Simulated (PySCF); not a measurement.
# C3H5ClO: a look at the electrons, part 4 of 4

For C3H5ClO, the scripts below compute its lowest excited states, analyse its density (charges, bond critical points, surface potential), pull one bond apart with RHF, UHF and CASSCF and see where an electron leaves and enters.

PySCF 2.14.0; Gaussian basis, gas phase. The steps go on from the part before.

### 8 Removing and adding an electron (PBE/def2-svpd)

File input.py:

```python
import numpy as np
from pyscf import gto, scf, dft
from pyscf.scf import atom_ks, atom_hf
from scipy.linalg import block_diag

def solve(mol, dm0=None, hcore=None):
    mf = (dft.UKS if mol.spin else dft.RKS)(mol, xc='pbe')
    mf.grids.level = 3
    mf = mf.density_fit(auxbasis='def2-universal-jkfit')
    mf.conv_tol, mf.max_cycle = 1e-8, 80
    if hcore is not None:
        mf.get_hcore = lambda *args: hcore
    mf.kernel(dm0)
    if not mf.converged:
        mf = mf.newton().run(mf.mo_coeff, mf.mo_occ, max_cycle=30)
    assert mf.converged, 'SCF not converged'
    return mf

mol = gto.M(atom='''
C      2.38976     0.60490    -0.00015
O      1.76609    -0.65978     0.00023
C      0.41915    -0.69342    -0.00008
C     -0.41807     0.33755     0.00017
Cl    -2.12349     0.07972    -0.00004
H      3.46058     0.41077     0.00006
H      2.12024     1.17740    -0.89283
H      2.12032     1.17809     0.89172
H      0.06301    -1.71398    -0.00047
H     -0.13862     1.37648     0.00075
''', basis='def2-svpd', charge=0, spin=0, verbose=4)
mf = solve(mol)
out = dict(e0=mf.e_tot, dm0=mf.make_rdm1(), c=mf.mo_coeff, occ=mf.mo_occ, eps=mf.mo_energy)
for name, dq, spin in [('cation', 1, 1), ('anion', -1, 1)]:
    ion = mol.copy().set(charge=mol.charge + dq, spin=spin).build()
    mi = solve(ion)
    if spin and dq > 0 and mol.nao < 130:
        c, _, stable, _ = mi.stability(return_status=True)
        if not stable:
            mi = solve(ion, mi.make_rdm1(c, mi.mo_occ))
    print(name, 'vertical energy change / eV', (mi.e_tot - mf.e_tot) * 27.211386)
    out.update({'e_' + name: mi.e_tot, 'dm_' + name: mi.make_rdm1(), 's2_' + name: mi.spin_square()[0], 'eps_' + name: mi.mo_energy, 'occ_' + name: mi.mo_occ})
# spherically averaged free atoms, for the promolecule
atm = atom_ks.get_atm_nrks(mol, xc='pbe')
pro = block_diag(*[(atm[a[0]][2] * atm[a[0]][3]) @ atm[a[0]][2].T for a in mol._atom])
np.savez('result.npz', pro=pro, **out)
```

On the command line:

```bash
OMP_NUM_THREADS=1 python input.py
```

What it wrote:

```text
[ENV] PYSCF_TMPDIR <dir>
[ENV] PYSCF_MAX_MEMORY 1375
[INPUT] verbose = 4
[INPUT] num. atoms = 10
[INPUT] num. electrons = 48
[INPUT] charge = 0
[INPUT] spin (= nelec alpha-beta = 2S) = 0
[INPUT] symmetry False subgroup None
[INPUT] Mole.unit = angstrom
[INPUT] Symbol           X                Y                Z      unit          X                Y                Z       unit  Magmom
[INPUT]  1 C      2.389760000000   0.604900000000  -0.000150000000 AA    4.515991903441   1.143095332749  -0.000283458919 Bohr   0.0
[INPUT]  2 O      1.766090000000  -0.659780000000   0.000230000000 AA    3.337426411333  -1.246803502466   0.000434637009 Bohr   0.0
[INPUT]  3 C      0.419150000000  -0.693420000000  -0.000080000000 AA    0.792078705111  -1.310373889296  -0.000151178090 Bohr   0.0
[INPUT]  4 C     -0.418070000000   0.337550000000   0.000170000000 AA   -0.790037800897   0.637877053347   0.000321253441 Bohr   0.0
[INPUT]  5 Cl    -2.123490000000   0.079720000000  -0.000040000000 AA   -4.012814528253   0.150648966650  -0.000075589045 Bohr   0.0
[INPUT]  6 H      3.460580000000   0.410770000000   0.000060000000 AA    6.539548432147   0.776242800188   0.000113383567 Bohr   0.0
[INPUT]  7 H      2.120240000000   1.177400000000  -0.892830000000 AA    4.006672918348   2.224963539063  -1.687204175795 Bohr   0.0
[INPUT]  8 H      2.120320000000   1.178090000000   0.891720000000 AA    4.006824096438   2.226267450089   1.685106579797 Bohr   0.0
[INPUT]  9 H      0.063010000000  -1.713980000000  -0.000470000000 AA    0.119071643109  -3.238952782982  -0.000888171279 Bohr   0.0
[INPUT] 10 H     -0.138620000000   1.376480000000   0.000750000000 AA   -0.261953835387   2.601170215941   0.001417294593 Bohr   0.0

nuclear repulsion = 208.954142810734
number of shells = 64
number of NR pGTOs = 218
number of NR cGTOs = 150
basis = def2-svpd
ecp = {}

******** <class 'pyscf.df.df_jk.DFRKS'> ********
method = DFRKS
initial guess = minao
damping factor = 0
level_shift factor = 0
DIIS = <class 'pyscf.scf.diis.CDIIS'>
diis_start_cycle = 1
diis_space = 8
diis_damp = 0
SCF conv_tol = 1e-08
SCF conv_tol_grad = None
SCF max_cycles = 80
direct_scf = False
XC library pyscf.dft.libxc version 7.0.0
    S. Lehtola, C. Steigemann, M. J.T. Oliveira, and M. A.L. Marques.,  SoftwareX 7, 1–5 (2018)
XC functionals = pbe
    J. P. Perdew, K. Burke, and M. Ernzerhof.,  Phys. Rev. Lett. 77, 3865 (1996)
    J. P. Perdew, K. Burke, and M. Ernzerhof.,  Phys. Rev. Lett. 78, 1396 (1997)
    J. P. Perdew, K. Burke, and M. Ernzerhof.,  Phys. Rev. Lett. 77, 3865 (1996)
    J. P. Perdew, K. Burke, and M. Ernzerhof.,  Phys. Rev. Lett. 78, 1396 (1997)
radial grids:
    Treutler-Ahlrichs [JCP 102, 346 (1995); DOI:10.1063/1.469408] (M4) radial grids

becke partition: Becke, JCP 88, 2547 (1988); DOI:10.1063/1.454033
pruning grids: <function nwchem_prune at 0xf4c094bfb600>
grids dens level: 3
symmetrized grids: False
atomic radii adjust function: <function treutler_atomic_radii_adjust at 0xf4c094c30540>
small_rho_cutoff = 0
Set gradient conv threshold to 0.0001
Initial guess from minao.
tot grids = 124360
init E= -652.468316581475
[... the frontier-level lines of each cycle are left out ...]
cycle= 1 E= -651.965252013616  delta_E= 0.503  |g|= 0.498  |ddm|= 4.91
cycle= 2 E= -651.787203509247  delta_E= 0.178  |g|= 1.06  |ddm|= 1.55
cycle= 3 E= -652.005990256384  delta_E= -0.219  |g|= 0.225  |ddm|= 1.16
cycle= 4 E= -652.017037489631  delta_E= -0.011  |g|= 0.0931  |ddm|= 0.453
cycle= 5 E= -652.019068070538  delta_E= -0.00203  |g|= 0.0301  |ddm|= 0.188
cycle= 6 E= -652.019289965958  delta_E= -0.000222  |g|= 0.00693  |ddm|= 0.0466
cycle= 7 E= -652.019301683523  delta_E= -1.17e-05  |g|= 0.00241  |ddm|= 0.0159
cycle= 8 E= -652.019303283361  delta_E= -1.6e-06  |g|= 0.000526  |ddm|= 0.00463
cycle= 9 E= -652.019303354031  delta_E= -7.07e-08  |g|= 0.000134  |ddm|= 0.000854
cycle= 10 E= -652.019303358622  delta_E= -4.59e-09  |g|= 3.49e-05  |ddm|= 0.000204
Extra cycle  E= -652.019303358252  delta_E= 3.7e-10  |g|= 5.17e-05  |ddm|= 0.000189
converged SCF energy = -652.019303358252

******** <class 'pyscf.df.df_jk.DFUKS'> ********
method = DFUKS
initial guess = minao
damping factor = 0
level_shift factor = 0
DIIS = <class 'pyscf.scf.diis.CDIIS'>
diis_start_cycle = 1
diis_space = 8
diis_damp = 0
SCF conv_tol = 1e-08
SCF conv_tol_grad = None
SCF max_cycles = 80
direct_scf = False
number electrons alpha = 24  beta = 23
XC library pyscf.dft.libxc version 7.0.0
    S. Lehtola, C. Steigemann, M. J.T. Oliveira, and M. A.L. Marques.,  SoftwareX 7, 1–5 (2018)
XC functionals = pbe
    J. P. Perdew, K. Burke, and M. Ernzerhof.,  Phys. Rev. Lett. 77, 3865 (1996)
    J. P. Perdew, K. Burke, and M. Ernzerhof.,  Phys. Rev. Lett. 78, 1396 (1997)
    J. P. Perdew, K. Burke, and M. Ernzerhof.,  Phys. Rev. Lett. 77, 3865 (1996)
    J. P. Perdew, K. Burke, and M. Ernzerhof.,  Phys. Rev. Lett. 78, 1396 (1997)
radial grids:
    Treutler-Ahlrichs [JCP 102, 346 (1995); DOI:10.1063/1.469408] (M4) radial grids

becke partition: Becke, JCP 88, 2547 (1988); DOI:10.1063/1.454033
pruning grids: <function nwchem_prune at 0xf4c094bfb600>
grids dens level: 3
symmetrized grids: False
atomic radii adjust function: <function treutler_atomic_radii_adjust at 0xf4c094c30540>
small_rho_cutoff = 0
Set gradient conv threshold to 0.0001
tot grids = 124360
init E= -652.468316581475


cycle= 1 E= -651.65750543414  delta_E= 0.811  |g|= 0.305  |ddm|= 3.48
cycle= 2 E= -651.264637132039  delta_E= 0.393  |g|= 0.961  |ddm|= 1.92
cycle= 3 E= -651.693908875973  delta_E= -0.429  |g|= 0.118  |ddm|= 1.25
cycle= 4 E= -651.696793752219  delta_E= -0.00288  |g|= 0.0923  |ddm|= 0.294
cycle= 5 E= -651.701319003432  delta_E= -0.00453  |g|= 0.0294  |ddm|= 0.15
cycle= 6 E= -651.701691541859  delta_E= -0.000373  |g|= 0.0149  |ddm|= 0.0582
cycle= 7 E= -651.701805194846  delta_E= -0.000114  |g|= 0.00377  |ddm|= 0.02
...
damping factor = 0
level_shift factor = 0
diis_start_cycle = 1
diis_space = 12
SCF conv_tol = 1e-09
SCF conv_tol_grad = None
SCF max_cycles = 50
direct_scf = True
direct_scf_tol = 1e-13
XC library pyscf.dft.libxc version 7.0.0
    S. Lehtola, C. Steigemann, M. J.T. Oliveira, and M. A.L. Marques.,  SoftwareX 7, 1–5 (2018)
XC functionals = pbe
    J. P. Perdew, K. Burke, and M. Ernzerhof.,  Phys. Rev. Lett. 77, 3865 (1996)
    J. P. Perdew, K. Burke, and M. Ernzerhof.,  Phys. Rev. Lett. 78, 1396 (1997)
    J. P. Perdew, K. Burke, and M. Ernzerhof.,  Phys. Rev. Lett. 77, 3865 (1996)
    J. P. Perdew, K. Burke, and M. Ernzerhof.,  Phys. Rev. Lett. 78, 1396 (1997)
radial grids:
    Treutler-Ahlrichs [JCP 102, 346 (1995); DOI:10.1063/1.469408] (M4) radial grids

becke partition: Becke, JCP 88, 2547 (1988); DOI:10.1063/1.454033
pruning grids: <function nwchem_prune at 0xf4c094bfb600>
grids dens level: 3
symmetrized grids: False
atomic radii adjust function: <function treutler_atomic_radii_adjust at 0xf4c094c30540>
User specified grid scheme (100, 434)
small_rho_cutoff = 0
Set gradient conv threshold to 3.16228e-05
tot grids = 24752
init E= 171.284108828588
cycle= 1 E= 171.266170408162  delta_E= -0.0179  |g|=    0  |ddm|= 0.599
cycle= 2 E= 171.25966200578  delta_E= -0.00651  |g|=    0  |ddm|= 0.41
cycle= 3 E= 171.254334422604  delta_E= -0.00533  |g|=    0  |ddm|= 0.198
cycle= 4 E= 171.254157129529  delta_E= -0.000177  |g|=    0  |ddm|= 0.0654
cycle= 5 E= 171.254019888837  delta_E= -0.000137  |g|=    0  |ddm|= 0.0326
cycle= 6 E= 171.254015065446  delta_E= -4.82e-06  |g|=    0  |ddm|= 0.0107
cycle= 7 E= 171.25401137009  delta_E= -3.7e-06  |g|=    0  |ddm|= 0.00537
cycle= 8 E= 171.254011238706  delta_E= -1.31e-07  |g|=    0  |ddm|= 0.00177
cycle= 9 E= 171.254011138222  delta_E= -1e-07  |g|=    0  |ddm|= 0.000886
cycle= 10 E= 171.254011134642  delta_E= -3.58e-09  |g|=    0  |ddm|= 0.000292
cycle= 11 E= 171.254011131792  delta_E= -2.85e-09  |g|=    0  |ddm|= 0.0001
cycle= 12 E= 171.254011131737  delta_E= -5.53e-11  |g|=    0  |ddm|= 1.11e-05
Extra cycle  E= 171.254011131732  delta_E= -4.41e-12  |g|=    0  |ddm|= 1.04e-05
Atomic HF for atom  C  converged. SCF energy = 171.254011131732

******** <class 'pyscf.scf.atom_ks.AtomSphAverageRKS'> ********
method = AtomSphAverageRKS
initial guess = vsap
damping factor = 0
level_shift factor = 0
diis_start_cycle = 1
diis_space = 12
SCF conv_tol = 1e-09
SCF conv_tol_grad = None
SCF max_cycles = 50
direct_scf = True
direct_scf_tol = 1e-13
XC library pyscf.dft.libxc version 7.0.0
    S. Lehtola, C. Steigemann, M. J.T. Oliveira, and M. A.L. Marques.,  SoftwareX 7, 1–5 (2018)
XC functionals = pbe
    J. P. Perdew, K. Burke, and M. Ernzerhof.,  Phys. Rev. Lett. 77, 3865 (1996)
    J. P. Perdew, K. Burke, and M. Ernzerhof.,  Phys. Rev. Lett. 78, 1396 (1997)
    J. P. Perdew, K. Burke, and M. Ernzerhof.,  Phys. Rev. Lett. 77, 3865 (1996)
    J. P. Perdew, K. Burke, and M. Ernzerhof.,  Phys. Rev. Lett. 78, 1396 (1997)
radial grids:
    Treutler-Ahlrichs [JCP 102, 346 (1995); DOI:10.1063/1.469408] (M4) radial grids

becke partition: Becke, JCP 88, 2547 (1988); DOI:10.1063/1.454033
pruning grids: <function nwchem_prune at 0xf4c094bfb600>
grids dens level: 3
symmetrized grids: False
atomic radii adjust function: <function treutler_atomic_radii_adjust at 0xf4c094c30540>
User specified grid scheme (100, 434)
small_rho_cutoff = 0
Set gradient conv threshold to 3.16228e-05
tot grids = 24752
init E= 134.103086466541
cycle= 1 E= 134.103647503127  delta_E= 0.000561  |g|=    0  |ddm|= 0.201
cycle= 2 E= 134.105637852507  delta_E= 0.00199  |g|=    0  |ddm|= 0.205
cycle= 3 E= 134.098873470833  delta_E= -0.00676  |g|=    0  |ddm|= 0.102
cycle= 4 E= 134.098885111399  delta_E= 1.16e-05  |g|=    0  |ddm|= 0.0175
cycle= 5 E= 134.098837500327  delta_E= -4.76e-05  |g|=    0  |ddm|= 0.00874
cycle= 6 E= 134.098837568012  delta_E= 6.77e-08  |g|=    0  |ddm|= 0.00132
cycle= 7 E= 134.098837296806  delta_E= -2.71e-07  |g|=    0  |ddm|= 0.000658
cycle= 8 E= 134.098837297204  delta_E= 3.98e-10  |g|=    0  |ddm|= 0.000101
Extra cycle  E= 134.098837297733  delta_E= 5.29e-10  |g|=    0  |ddm|= 0.000116
Atomic HF for atom  O  converged. SCF energy = 134.098837297733

******** <class 'pyscf.scf.atom_ks.AtomSphAverageRKS'> ********
method = AtomSphAverageRKS
initial guess = vsap
damping factor = 0
level_shift factor = 0
diis_start_cycle = 1
diis_space = 12
SCF conv_tol = 1e-09
SCF conv_tol_grad = None
SCF max_cycles = 50
direct_scf = True
direct_scf_tol = 1e-13
XC library pyscf.dft.libxc version 7.0.0
    S. Lehtola, C. Steigemann, M. J.T. Oliveira, and M. A.L. Marques.,  SoftwareX 7, 1–5 (2018)
XC functionals = pbe
    J. P. Perdew, K. Burke, and M. Ernzerhof.,  Phys. Rev. Lett. 77, 3865 (1996)
    J. P. Perdew, K. Burke, and M. Ernzerhof.,  Phys. Rev. Lett. 78, 1396 (1997)
    J. P. Perdew, K. Burke, and M. Ernzerhof.,  Phys. Rev. Lett. 77, 3865 (1996)
    J. P. Perdew, K. Burke, and M. Ernzerhof.,  Phys. Rev. Lett. 78, 1396 (1997)
radial grids:
    Treutler-Ahlrichs [JCP 102, 346 (1995); DOI:10.1063/1.469408] (M4) radial grids

becke partition: Becke, JCP 88, 2547 (1988); DOI:10.1063/1.454033
pruning grids: <function nwchem_prune at 0xf4c094bfb600>
grids dens level: 3
symmetrized grids: False
atomic radii adjust function: <function treutler_atomic_radii_adjust at 0xf4c094c30540>
User specified grid scheme (100, 434)
small_rho_cutoff = 0
Set gradient conv threshold to 3.16228e-05
tot grids = 23744
init E= -250.839942888694
cycle= 1 E= -250.841111969147  delta_E= -0.00117  |g|=    0  |ddm|= 0.194
cycle= 2 E= -250.841451093906  delta_E= -0.000339  |g|=    0  |ddm|= 0.166
cycle= 3 E= -250.842417962768  delta_E= -0.000967  |g|=    0  |ddm|= 0.082
cycle= 4 E= -250.842419806832  delta_E= -1.84e-06  |g|=    0  |ddm|= 0.0117
cycle= 5 E= -250.84242478057  delta_E= -4.97e-06  |g|=    0  |ddm|= 0.00592
cycle= 6 E= -250.8424247904  delta_E= -9.83e-09  |g|=    0  |ddm|= 0.000867
cycle= 7 E= -250.842424816903  delta_E= -2.65e-08  |g|=    0  |ddm|= 0.000433
cycle= 8 E= -250.842424817093  delta_E= -1.9e-10  |g|=    0  |ddm|= 2.95e-05
Extra cycle  E= -250.842424817094  delta_E= -1.02e-12  |g|=    0  |ddm|= 7.84e-06
Atomic HF for atom  Cl  converged. SCF energy = -250.842424817094

******** <class 'pyscf.scf.atom_ks.AtomSphAverageRKS'> ********
method = AtomSphAverageRKS
initial guess = vsap
damping factor = 0
level_shift factor = 0
diis_start_cycle = 1
diis_space = 12
SCF conv_tol = 1e-09
SCF conv_tol_grad = None
SCF max_cycles = 50
direct_scf = True
direct_scf_tol = 1e-13
XC library pyscf.dft.libxc version 7.0.0
    S. Lehtola, C. Steigemann, M. J.T. Oliveira, and M. A.L. Marques.,  SoftwareX 7, 1–5 (2018)
XC functionals = pbe
    J. P. Perdew, K. Burke, and M. Ernzerhof.,  Phys. Rev. Lett. 77, 3865 (1996)
    J. P. Perdew, K. Burke, and M. Ernzerhof.,  Phys. Rev. Lett. 78, 1396 (1997)
    J. P. Perdew, K. Burke, and M. Ernzerhof.,  Phys. Rev. Lett. 77, 3865 (1996)
    J. P. Perdew, K. Burke, and M. Ernzerhof.,  Phys. Rev. Lett. 78, 1396 (1997)
radial grids:
    Treutler-Ahlrichs [JCP 102, 346 (1995); DOI:10.1063/1.469408] (M4) radial grids

becke partition: Becke, JCP 88, 2547 (1988); DOI:10.1063/1.454033
pruning grids: <function nwchem_prune at 0xf4c094bfb600>
grids dens level: 3
symmetrized grids: False
atomic radii adjust function: <function treutler_atomic_radii_adjust at 0xf4c094c30540>
User specified grid scheme (100, 434)
small_rho_cutoff = 0
Set gradient conv threshold to 3.16228e-05
tot grids = 26240
init E= 208.507521721105
cycle= 1 E= 208.497251947258  delta_E= -0.0103  |g|=    0  |ddm|= 0.262
cycle= 2 E= 208.497101160679  delta_E= -0.000151  |g|=    0  |ddm|= 0.0321
cycle= 3 E= 208.497097726707  delta_E= -3.43e-06  |g|=    0  |ddm|= 0.00484
cycle= 4 E= 208.497097651641  delta_E= -7.51e-08  |g|=    0  |ddm|= 0.000716
cycle= 5 E= 208.49709764999  delta_E= -1.65e-09  |g|=    0  |ddm|= 0.000106
cycle= 6 E= 208.497097649959  delta_E= -3.05e-11  |g|=    0  |ddm|= 7.93e-06
Extra cycle  E= 208.497097649953  delta_E= -6.45e-12  |g|=    0  |ddm|= 6.63e-06
Atomic HF for atom  H  converged. SCF energy = 208.497097649953
```

It took 1.7 min on 1 thread of Arm Neoverse V2, shared host; peak memory 0.59 GiB.

### 9 What the saved matrices give

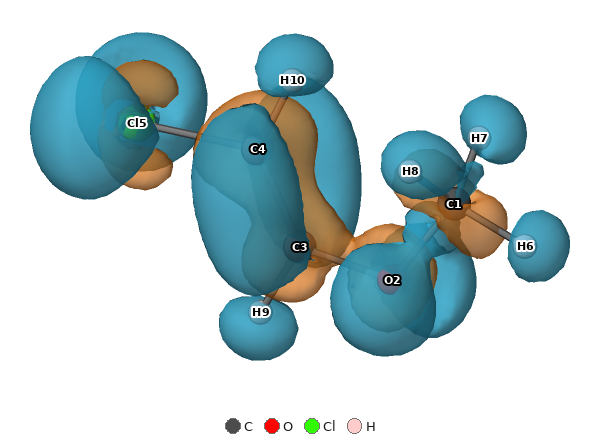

Fukui function f⁻ = ρ(N) − ρ(N−1) at fixed geometry, surfaces at ±0.02 e/Å³ (light blue positive, orange negative).

**Which atoms respond most to the removal of an electron?**

f⁻ (Hirshfeld-condensed), largest first: Cl5 (0.31), C4 (0.15) and O2 (0.15); the vertical ionisation energy is 8.64 eV. Orbital relaxation makes it negative in places (0.18 e in all).

| atom | f⁻ | charge |
| --- | --- | --- |
| C1 | +0.04 | −0.02 |
| O2 | +0.15 | −0.10 |
| C3 | +0.12 | +0.02 |
| C4 | +0.15 | −0.07 |
| Cl5 | +0.31 | −0.07 |
| H6 | +0.04 | +0.06 |
| H7 | +0.04 | +0.04 |
| H8 | +0.04 | +0.04 |
| H9 | +0.05 | +0.06 |
| H10 | +0.06 | +0.04 |

### 10 Results

This closing draws on all 4 parts.

| quantity | value |
| --- | --- |
| lowest singlet excitation (CAM-B3LYP/6-311+g**) | 5.90 eV |
| dipole moment (PBE/6-311+g**) | 2.25 D |
| HOMO, LUMO (PBE/6-311+g**) | -5.47, -0.62 eV |
| cost of the stretch to 4.0 Å, CASSCF and RHF (6-31+g*) | 3.7 and 9.1 eV |
| vertical ionisation energy (PBE/def2-svpd) | 8.64 eV |

**Reading.** At PBE/6-311+g**: The highest Hirshfeld charge is on H9 (+0.06 e), the lowest on O2 (−0.10 e). RHF rises too steeply at long distance, since it keeps both electrons in one orbital and so mixes in ionic fragments. The ionisation energy from two SCF runs, 8.64 eV, lies 3.1 eV above −ε(HOMO) = 5.50 eV of the same level, PBE/def2-svpd, since self-interaction lifts this functional's HOMO. All values hold at the given geometry, in the gas phase.
